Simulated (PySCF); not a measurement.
**SrCl at other levels of theory**

What do other methods print for SrCl?

Method: each script names its method and basis; program: PySCF 2.14.0.

1 further run of the same task is left out (for a known fault of the program).

## 1. The starting structure

SrCl: 2 atoms, charge 0, spin multiplicity 2.

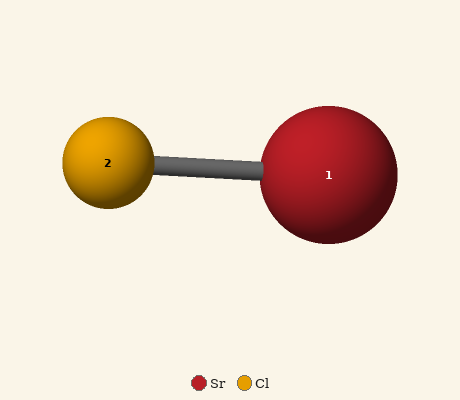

The starting geometry (strontium red, chlorine amber); atoms are numbered from 1 in the order of the file.

## 2. Base script

Contents of input.py:

```python
from pyscf import gto, dft

mol = gto.M(
    atom='Sr 0 0 0; Cl 0 0 2.367',
    basis='def2-svp',
    ecp={'Sr': 'def2-svp'},
    charge=0,
    spin=1,
    verbose=4,
)
mf = dft.UKS(mol, xc='wb97')
mf.kernel()
g = mf.nuc_grad_method()
g.grid_response = True
g.kernel()
mf.dip_moment()
print('orbital energies (hartree):', [e[max(0, n-3):n+3].round(4) for e, n in zip(mf.mo_energy, mol.nelec)])
```

The run is started by

```
$ OMP_NUM_THREADS=1 python input.py
```

Its log is not repeated here.

Base result: E(SCF) = -490.803418 Eh, 12 cycles, ⟨S²⟩ = 0.751, μ = 3.34 D, gradient on the second atom -0.0668 Eh/bohr.

The bond length is a typed value, not an optimised one.

## 3. Tpss

Edit 1 changes functional: wb97 → tpss.

input.py: that of step 2 with these lines changed.

```diff
@@ -10,3 +10,3 @@
 )
-mf = dft.UKS(mol, xc='wb97')
+mf = dft.UKS(mol, xc='tpss')
 mf.kernel()
```

The run is started by

```
$ OMP_NUM_THREADS=1 python input.py
```

The log of the run:

```text
PySCF version 2.14.0

[INPUT] verbose = 4
[INPUT] num. atoms = 2
[INPUT] num. electrons = 27
[INPUT] charge = 0
[INPUT] spin (= nelec alpha-beta = 2S) = 1
[INPUT] symmetry False subgroup None
[INPUT] Mole.unit = angstrom
[INPUT] Symbol           X                Y                Z      unit          X                Y                Z       unit  Magmom
[INPUT]  1 Sr     0.000000000000   0.000000000000   0.000000000000 AA    0.000000000000   0.000000000000   0.000000000000 Bohr   0.0
[INPUT]  2 Cl     0.000000000000   0.000000000000   2.367000000000 AA    0.000000000000   0.000000000000   4.472981736846 Bohr   0.0

nuclear repulsion = 38.0059678311787
number of shells = 17
number of NR pGTOs = 85
number of NR cGTOs = 41
basis = def2-svp
ecp = {'Sr': 'def2-svp'}

******** <class 'pyscf.dft.uks.UKS'> ********
method = UKS
initial guess = minao
damping factor = 0
level_shift factor = 0
DIIS = <class 'pyscf.scf.diis.CDIIS'>
diis_start_cycle = 1
diis_space = 8
diis_damp = 0
SCF conv_tol = 1e-09
SCF conv_tol_grad = None
SCF max_cycles = 50
direct_scf = True
direct_scf_tol = 1e-13
number electrons alpha = 14  beta = 13
XC library pyscf.dft.libxc version 7.0.0
    S. Lehtola, C. Steigemann, M. J.T. Oliveira, and M. A.L. Marques.,  SoftwareX 7, 1–5 (2018)
XC functionals = tpss
    J. Tao, J. P. Perdew, V. N. Staroverov, and G. E. Scuseria.,  Phys. Rev. Lett. 91, 146401 (2003)
    J. P. Perdew, J. Tao, V. N. Staroverov, and G. E. Scuseria.,  J. Chem. Phys. 120, 6898 (2004)
    J. Tao, J. P. Perdew, V. N. Staroverov, and G. E. Scuseria.,  Phys. Rev. Lett. 91, 146401 (2003)
    J. P. Perdew, J. Tao, V. N. Staroverov, and G. E. Scuseria.,  J. Chem. Phys. 120, 6898 (2004)
radial grids:
    Treutler-Ahlrichs [JCP 102, 346 (1995); DOI:10.1063/1.469408] (M4) radial grids

becke partition: Becke, JCP 88, 2547 (1988); DOI:10.1063/1.454033
pruning grids: <function nwchem_prune>
grids dens level: 3
symmetrized grids: False
atomic radii adjust function: <function treutler_atomic_radii_adjust>
small_rho_cutoff = 0
Set gradient conv threshold to 3.16228e-05
tot grids = 40792
init E= -478.781103931326
[... the frontier-level lines of each cycle are left out ...]

cycle= 1 E= -489.58890391661  delta_E= -10.8  |g|= 1.36  |ddm|= 4.53
cycle= 2 E= -482.895044595074  delta_E= 6.69  |g|=  2.1  |ddm|= 5.91
cycle= 3 E= -490.261332423013  delta_E= -7.37  |g|= 0.837  |ddm|= 4.63
cycle= 4 E= -490.794987097698  delta_E= -0.534  |g|= 0.168  |ddm|= 1.94
cycle= 5 E= -490.830280174049  delta_E= -0.0353  |g|= 0.0208  |ddm|= 0.703
cycle= 6 E= -490.830714391835  delta_E= -0.000434  |g|= 0.0121  |ddm|= 0.084
cycle= 7 E= -490.830837048741  delta_E= -0.000123  |g|= 0.00355  |ddm|= 0.0236
cycle= 8 E= -490.830857132476  delta_E= -2.01e-05  |g|= 0.000518  |ddm|= 0.0162
cycle= 9 E= -490.83085745385  delta_E= -3.21e-07  |g|= 0.000187  |ddm|= 0.00201
cycle= 10 E= -490.830857491472  delta_E= -3.76e-08  |g|= 3.29e-05  |ddm|= 0.000498
cycle= 11 E= -490.830857494553  delta_E= -3.08e-09  |g|= 1.25e-05  |ddm|= 0.00023
cycle= 12 E= -490.830857494821  delta_E= -2.68e-10  |g|= 1.06e-06  |ddm|= 7.3e-05
Extra cycle  E= -490.83085749482  delta_E= 6.82e-13  |g|= 1.66e-06  |ddm|= 5.79e-06
converged SCF energy = -490.83085749482  <S^2> = 0.75019455  2S+1 = 2.0001945

******** <class 'pyscf.grad.uks.Gradients'> for <class 'pyscf.dft.uks.UKS'> ********
unit = Eh/Bohr
grid_response = True
--------------- UKS gradients ---------------
         x                y                z
0 Sr    -0.0000000000     0.0000000000     0.0627560149
1 Cl     0.0000000000    -0.0000000000    -0.0627560149
----------------------------------------------
Dipole moment(X, Y, Z, Debye): -0.00000, -0.00000, -3.40900
orbital energies (hartree): [array([-0.2621, -0.2621, -0.123 , -0.0564, -0.0564, -0.0485]), array([-0.2682, -0.2616, -0.2616, -0.1021, -0.0402, -0.0402])]
```

It took 7.1 s on 1 thread of Intel Xeon Platinum 8259CL at 2.50GHz, shared host.

Outcome: E(SCF) = -490.830857 Eh, 12 cycles, ⟨S²⟩ = 0.750, μ = 3.41 D, gradient on the second atom -0.0628 Eh/bohr.

(Part 1 of 3 ends here.)
